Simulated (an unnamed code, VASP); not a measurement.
# CePd3: VASP beside the unnamed code

Wanted: the spread between two codes on one cell, functional and k mesh. The cell comes out of the VASP series on this material, whose earlier steps may have relaxed, scaled or displaced it; both programs get it as it stands.

Main program and level: unnamed code; plane waves, with VASP 6.6.1 beside it; relaxation of cell and atoms at LDA, DFT+U.

In doubt: a part-filled 4f shell, where there is one, can sit in one of many states, so energies may not be the lowest and differences between runs may mislead; derivatives with an open 4f shell can jump between states, which bears on forces and vibrations.

## (1) The starting structure

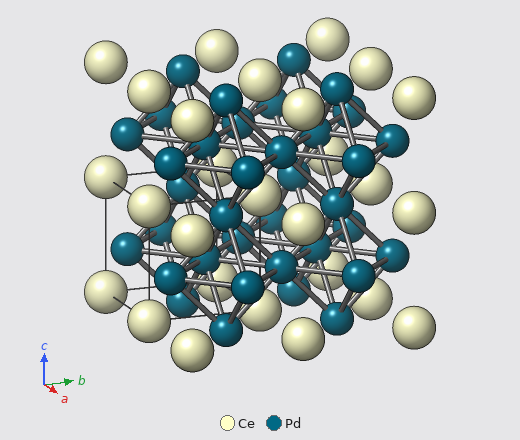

The starting structure, seen slightly off an axis (cerium light yellow, palladium blue). 2×2×2 cells are drawn. Some periodic images of atoms are drawn too.

Structure file:

```cif
data_structure
_symmetry_space_group_name_H-M 'P 1'
_symmetry_Int_Tables_number 1
_cell_length_a 4.0759
_cell_length_b 4.0759
_cell_length_c 4.0759
_cell_angle_alpha 90.000
_cell_angle_beta 90.000
_cell_angle_gamma 90.000
_cell_volume 67.71
loop_
_atom_site_label
_atom_site_type_symbol
_atom_site_fract_x
_atom_site_fract_y
_atom_site_fract_z
_atom_site_occupancy
Ce1 Ce 0.00000 0.00000 0.00000 1
Pd2 Pd 0.50000 0.50000 0.00000 1
Pd3 Pd 0.00000 0.50000 0.50000 1
Pd4 Pd 0.50000 0.00000 0.50000 1
```

## (2) the unnamed code: relaxation of cell and atoms, LDA, DFT+U

The unnamed code runs on its default PAW (the set named soft_2) files.

The relaxed volume is the usual yardstick between codes: its relative difference is about their pressure difference at one cell divided by the bulk modulus.

input.yaml

```yaml
crystal:
  lattice:
    - [4.0758673061, 0.0, 0.0]
    - [0.0, 4.0758673061, 0.0]
    - [0.0, 0.0, 4.0758673061]
  atoms:
    - { symbol: Ce, position: [0.0, 0.0, 0.0], spin: 1.0 }
    - { symbol: Pd, position: [0.5, 0.5, 0.0] }
    - { symbol: Pd, position: [0.0, 0.5, 0.5] }
    - { symbol: Pd, position: [0.5, 0.0, 0.5] }
hamiltonian:
  xc: lda
  pseudopotentials: { kind: paw }
  hubbard: { sites: [{ species: Ce, l: f, u_eff: 6.0 }] }
magnetization:
  spin_polarized: true
kpoints:
  mp_grid: { grid: [8, 8, 8] }
scf:
  occupations: { method: methfessel_paxton, width: 0.15 }
relax:
  f_tol: 0.01
  max_steps: 60
  cell: { stress_tol: 0.05 }
output:
  forces: true
  stress: true
```

Started as:

```console
dft run input.yaml --threads 4 --pin off --max-ram 9216MiB --backend cpu --events-out ev --progress --plain --runs-dir out
```

Numbers of over 12 decimals in the logs are rounded to 6 here.

The log of the run:

```text
Ce: projections on atomic orbitals take those of the free atom [Kr 4d10] 4f1 5s2 5p6 5d1 6s2, of charge +0.00 (hamiltonian.pseudopotentials.projection_atoms); the dataset's partial waves leave at most 1.4e-5 of an orbital's norm unspanned inside its sphere
Pd: projections on atomic orbitals take those of the free atom [Ar 3d10] 4s2 4p6 4d10, of charge +0.00 (hamiltonian.pseudopotentials.projection_atoms); the dataset's partial waves leave at most 1.0e-5 of an orbital's norm unspanned inside its sphere
band count auto-derived: 43, from the close of a first SCF at 41 (N_el = 66.0; filled up to band 33; 41 by the electrons, moments and atoms)
Engine: dft, aarch64-unknown-linux-gnu
Pseudopotentials: kind: paw
Pseudopotential: Ce, paw, valence charge 12, recommended cutoff 420 eV (normal), Ce.paw
Pseudopotential: Pd, paw, valence charge 18, recommended cutoff 420 eV (normal), Pd.paw
Functional definition: SPW92
  exchange = slater_x
  correlation = pw_c
Crystal: 4 atoms, lattice volume = 67.711 Å³
Basis set: ecut = 420 eV, 1357 PW (Γ)
Bands: 41, of which v1, the nominal top of the filled ones, is band 33 counted from 1 (32 counted from 0)
Symmetry: 48 space group operations
Space group: Pm-3m (ITA 221), of the structure as read, at distance tolerance 4.1e-5 Å
Magnetic group: BNS 221.92 (UNI 1594), of the structure as read, at distance tolerance 4.1e-5 Å
k-points: 35 of 512
Non-local potential: Ce, projectors of the file, l = 0: 3, l = 1: 2, l = 2: 2, l = 3: 3
Non-local potential: Pd, projectors of the file, l = 0: 2, l = 1: 2, l = 2: 2, l = 3: 1
PAW form: soft (Blöchl's): semilocal exchange-correlation on the pseudo side does not see the compensation charge
PAW frozen core: Ce, regenerated for the run's functional, and the local potential with it (the file was generated under x = pbe(κ = 0.804, μ = 0.219515), c = pbe(β = 0.066725))
PAW frozen core: Pd, regenerated for the run's functional, and the local potential with it (the file was generated under x = pbe(κ = 0.804, μ = 0.219515), c = pbe(β = 0.066725))
PAW one-centre angular grid: Ce, 590 points (default); XC on 64 Gauss nodes
PAW one-centre angular grid: Pd, 590 points (default); XC on 64 Gauss nodes
Initial density: superposition of atomic densities (chi_scale 0.1, normalization cell, long waves kept (reshape's long-wave potential 0.00 eV rms))
Starting moments: Σ|m| = 1 μB on 1 of 4 sites
Initial wavefunctions: pseudopotential atomic-orbital guess
Functional: x = slater, c = lda
SCF iter   1: F=—  HF=-26946.055244 eV  |F-HF|=—  |Δ(HF+E_count)|=         —  Δρ=1.51e-1 (↑1.50e-1 ↓1.51e-1)  dr2=6.61e1  dr2_m=1.51e-1  M=0.130 μB ∫|m|=0.462 μB  β_m=0.30  ethr=3.10e-3  ⟨swp⟩=5.0  Hψ=9805  notcnv=0
preconditioner: auto → Kerker (q_TF=auto, 2.717 Å⁻¹)  [metal: Δε(μ)=0.032 eV  Ē_g=7.745 eV  σ=0.150 eV  W_gap=0.18  n_scr=26 (ndim 8)  ℏωp=28.5 eV  f_vac=0.001  D(μ)=1.50/eV (n_scr^D=6)]
spin=Collinear: Kerker preconditioning applied to the charge; magnetization (m = ρ↑ − ρ↓) channel mixes plain (no charge-response kernel on spin).
SCF iter   2: F=—  HF=-26935.341091 eV  |F-HF|=—  |Δ(HF+E_count)|=    1.07e1  S|Δr|=    0.00e0  Δρ=7.46e-2 (↑7.46e-2 ↓7.29e-2)  dr2=1.10e1  dr2_m=9.62e-2  M=0.068 μB ∫|m|=0.246 μB  β_m=0.30  ethr=3.10e-3  ⟨swp⟩=3.5  Hψ=6780  notcnv=0  defer=118
SCF iter   3: F=—  HF=-26932.293548 eV  |F-HF|=—  |Δ(HF+E_count)|=    3.05e0  S|Δr|=    0.00e0  Δρ=3.53e-2 (↑3.47e-2 ↓3.53e-2)  dr2=1.67e0  dr2_m=4.29e-2  M=0.110 μB ∫|m|=0.247 μB  β_m=0.30  ethr=3.10e-3  ⟨swp⟩=5.4  Hψ=7076  notcnv=0  defer=60
SCF iter   4: F=—  HF=-26932.325401 eV  |F-HF|=—  |Δ(HF+E_count)|=   3.19e-2  S|Δr|=    0.00e0  Δρ=7.93e-2 (↑7.93e-2 ↓1.24e-2)  dr2=5.94e0  dr2_m=8.30e-1  M=0.803 μB ∫|m|=1.047 μB  β_m=1.00  ethr=2.53e-3  ⟨swp⟩=4.3  Hψ=7455  notcnv=0  defer=18
SCF iter   5: F=—  HF=-26931.872330 eV  |F-HF|=—  |Δ(HF+E_count)|=   4.53e-1  S|Δr|=    0.00e0  Δρ=2.27e-2 (↑2.27e-2 ↓2.09e-2)  dr2=2.12e-1  dr2_m=2.03e-1  M=0.252 μB ∫|m|=0.512 μB  β_m=0.30  ethr=2.53e-3  ⟨swp⟩=3.0  Hψ=4565  notcnv=0  defer=17
SCF iter   6: F=—  HF=-26932.015235 eV  |F-HF|=—  |Δ(HF+E_count)|=   1.43e-1  S|Δr|=    0.00e0  Δρ=1.64e-2 (↑1.64e-2 ↓1.04e-2)  dr2=4.02e-1  dr2_m=2.48e-2  M=0.444 μB ∫|m|=0.642 μB  β_m=1.00  ethr=3.22e-4  ⟨swp⟩=2.5  Hψ=5858  notcnv=0  defer=24
SCF iter   7: F=—  HF=-26932.004710 eV  |F-HF|=—  |Δ(HF+E_count)|=   1.05e-2  S|Δr|=    0.00e0  Δρ=1.08e-2 (↑1.08e-2 ↓5.77e-3)  dr2=2.80e-2  dr2_m=4.16e-2  M=0.211 μB ∫|m|=0.421 μB  β_m=0.30  ethr=3.22e-4  ⟨swp⟩=2.7  Hψ=5192  notcnv=0  defer=26
SCF iter   8: F=—  HF=-26932.020038 eV  |F-HF|=—  |Δ(HF+E_count)|=   1.53e-2  S|Δr|=    0.00e0  Δρ=7.93e-3 (↑7.93e-3 ↓3.06e-3)  dr2=5.27e-2  dr2_m=1.20e-2  M=0.203 μB ∫|m|=0.389 μB  β_m=0.30  ethr=4.24e-5  ⟨swp⟩=2.1  Hψ=3892  notcnv=0  defer=24
Mixer restart at iter 8: flushing history
spin-set hold released at iteration 8 (site moments contracting): the magnetisation degrees of freedom join the quasi-Newton model from the next iteration; the mixer history was flushed
[...]
F+E_penalty+E_count = -26933.09017052 eV   max|allowed force component| = 4.575e-29 eV/Å   (the final SCF, on the basis selected at the relaxed cell)
  cell:  # Å, volume = 69.4793 Å³
    - [4.106415, 0, 0]
    - [0, 4.113357, 0]
    - [0, 0, 4.113357]
  atoms:
    - { symbol: Ce, position: [0, 0, 0] }
    - { symbol: Pd, position: [0.5, 0.500000, 0] }
    - { symbol: Pd, position: [0, 0.500000, 0.500000] }
    - { symbol: Pd, position: [0.5, 0, 0.500000] }
--- Search for a lower minimum behind the relaxation: the rows below count on from the relaxation's ---
Stability of the state it starts from, as read at its close in the collinear treatment: not read, because cold or Methfessel-Paxton smearing, or corrected tetrahedra, fill the levels in a way that the test cannot read (fill_not_monotonic); its run was given moments
iter 1 solved again at ethr=1.51e-8 eV; its pass at ethr=3.10e-3 eV (dr2=9.96e-6 eV) is discarded
SCF iter   1: F=—  HF=-26933.090171 eV  |F-HF|=—  |Δ(HF+E_count)|=         —  Δρ=1.68e-7 (↑1.43e-7 ↓1.68e-7)  dr2=1.48e-11  dr2_m=6.32e-13  M=1.023 μB ∫|m|=1.072 μB  β_m=0.30  ethr=1.51e-8  ⟨swp⟩=4.9  Hψ=44429  notcnv=0
eigensolver tolerance schedule: the retry pair's looser diagonalisation over-reported the residual by 671108.48 of it (diagonalisation noise at an unbounded share of the residual, at the tolerance the schedule requests for it); recorded, not acted on — ethr = c·dr2/N_el stays at c = 1.0e-1
preconditioner: auto → Kerker (q_TF=auto, 2.705 Å⁻¹)  [metal: Δε(μ)=0.092 eV  Ē_g=8.441 eV  σ=0.150 eV  W_gap=0.46  n_scr=26 (ndim 8)  ℏωp=28.2 eV  f_vac=0.002  D(μ)=1.60/eV (n_scr^D=6)]
spin=Collinear: Kerker preconditioning applied to the charge; magnetization (m = ρ↑ − ρ↓) channel mixes plain (no charge-response kernel on spin).
SCF iter   2: F=-26933.090171 eV  HF=-26933.090171 eV  |F-HF|=1.46e-11  |Δ(HF+E_count)|=   4.42e-7  S|Δr|=    0.00e0  Δρ=6.64e-8 (↑5.65e-8 ↓6.64e-8)  dr2=1.45e-11  dr2_m=4.16e-14  M=1.023 μB ∫|m|=1.072 μB  ethr=1.00e-12  ⟨swp⟩=5.3  Hψ=21669  notcnv=0
SCF 1 converged in 2 iterations: F = -26933.090171 eV  dr2 = 1.45e-11
WARN: a single-point calculation of the run's input, under the relaxation's own `scf.mixing.negative_modes` where the relaxation goes by `scf.lower_state_search: light` itself or types `scf.max_iter`, was made at the relaxed geometry, from the density of the relaxation's final state, in 2 SCF iterations in all. It converged -0.0 meV from the relaxation's final energy, with moments (0.97, 0.00, 0.00, 0.00 Bohr magnetons, atom by atom), which does not count as lower, and the relaxation's result stands. No further magnetic order was relaxed to its end, and one can end lower (see `relax.adjacent_minimum`). [rest of the remark cut]
SCF converged after 5 iterations
Stability not checked: this state was not tested for a lower state beside it, because cold or Methfessel-Paxton smearing, or corrected tetrahedra, fill the levels in a way that the test cannot read (fill_not_monotonic; see scf.lower_state_search)
Magnetization: 1.0231 μB (33.5115 up, 32.4885 down)
Absolute magnetization: 1.0570 μB (∫|ρ↑−ρ↓|, with the PAW one-centre terms)
Spin contamination: 0.0202 ħ² per cell (⟨S²⟩ above its minimum at these occupations)
Per-site moments (μB) at R_I (Å): [(0.970246, 1.198778), (0.00129571, 1.198778), (-0.00176272, 1.198778), (0.00129571, 1.198778)]
Free energy (F): -26933.090171 eV
Harris-Foulkes:  -26933.090171 eV  (|F-HF|=1.46e-11)
Internal energy: -26933.092911 eV  (E = F + TS)
E sigma→0 (E₀):  -26933.090856 eV
Entropy (-TS):   0.002740 eV (0.685 meV/atom)
Fermi energy:    18.265946 eV
Step filling:    the computed levels leave a gap of 0.0001 eV = 0.0 smearing widths at the electron count; against every level under it full and every level over it empty, smearing changes F+E_penalty+E_count by -0.073 meV and its σ→0 estimate by -0.759 meV
--- Per-component energies (eV) ---
  E_band       = -432.182578
  E_kinetic    = 1920.848061
  E_local      = -6349.192930  (includes V_loc(G=0)·N_el)
  E_nonlocal   = 637.327158
  E_hartree    = 2608.033135
  E_xc         = -726.838180
  E_vxc        = -884.238657  (∫ρ·V_xc dr)
  E_hubbard    = 0.440617  (on-site DFT+U / exact-exchange correction)
  E_vhub       = -2.521488  (the Hubbard potential's part of the band-sum identity)
  E_paw        = -16175.289229  (= ΣΔE_a)
  E_vpaw       = -970.471523  (= ΣTr[D̂ρ^β])
  E_aug_tail   = 0.000545  (compensation charges beyond the density's cutoff)
  E_ewald      = -8850.899640
  E_core_change = 2.477552  (= ΣΔE_core)
  E_smearing   = 0.002740  (= −TS)
  E_closure    = 0.000000  (closes the sum)
  Σ components = -26933.090171   (vs F -26933.090171, Δ=0.00e0)
--- Forces (eV/Å), atoms counted from 1 ---
  atom   1  Ce     0.00000000     0.00000000    -0.00000000
  atom   2  Pd    -0.00000000    -0.00000000     0.00000000
  atom   3  Pd     0.00000000    -0.00000000     0.00000000
  atom   4  Pd    -0.00000000    -0.00000000     0.00000000
  max |Σ_I F_I| component: 1.20e-28 eV/Å
--- Stress (GPa, compression-positive) ---
       -0.000280      -0.000000      -0.000000
       -0.000000       0.005039      -0.000000
       -0.000000      -0.000000       0.005039
  P = ⅓ Tr σ = 0.0033 GPa (0.033 kbar)
--- Band table (eV; the first three rows and the last of 150) ---
  k-point 0 ↑: bands = [... 29 lower, 17.7566, 18.2336, 18.2390, 18.2390, 21.9698, 21.9794, 22.0022, 22.0425, ... 6 higher]
  k-point 1 ↑: bands = [... 29 lower, 17.6545, 17.9526, 17.9622, 18.2393, 20.8140, 21.8432, 21.9295, 21.9415, ... 6 higher]
  k-point 2 ↑: bands = [... 29 lower, 17.2921, 17.3368, 17.4295, 18.2401, 19.3520, 21.3816, 21.4933, 21.5395, ... 6 higher]
  k-point 74 ↓: bands = [... 29 lower, 17.9037, 17.9072, 18.9938, 20.9254, 20.9604, 20.9604, 21.6669, 21.6669, ... 6 higher]
--- Relaxed structure (7 steps of the walk, 5 accepted, 2 SCFs on fresh bases) ---
  F+E_penalty+E_count = -26933.09017052 eV   max|allowed force component| = 4.575e-29 eV/Å   (the final SCF, on the basis selected at the relaxed cell)
  cell:  # Å, volume = 69.4793 Å³
    - [4.106415, 0, 0]
    - [0, 4.113357, 0]
    - [0, 0, 4.113357]
  atoms:
    - { symbol: Ce, position: [0, 0, 0] }
    - { symbol: Pd, position: [0.5, 0.500000, 0] }
    - { symbol: Pd, position: [0, 0.500000, 0.500000] }
    - { symbol: Pd, position: [0.5, 0, 0.500000] }
```

The job ended after 2.4 min (4 threads of Arm Neoverse V1, shared host; peak memory 1.5 GiB; 9.2 min of CPU time).

(Continued in part 2 of 2.)

[Lines on the potential files, build, host, timing and source positions are cut from VASP's logs without a mark.]

[Logs are printed without paths, hosts, clocks, repeated set-up lines and the standing remarks that a program may print on its own settings, such as how far it seeks lower states.]

[Hosts, paths, dates, database ids (printed as entryN), source tags and the programs' standing remarks are cut or masked in the printed files.]
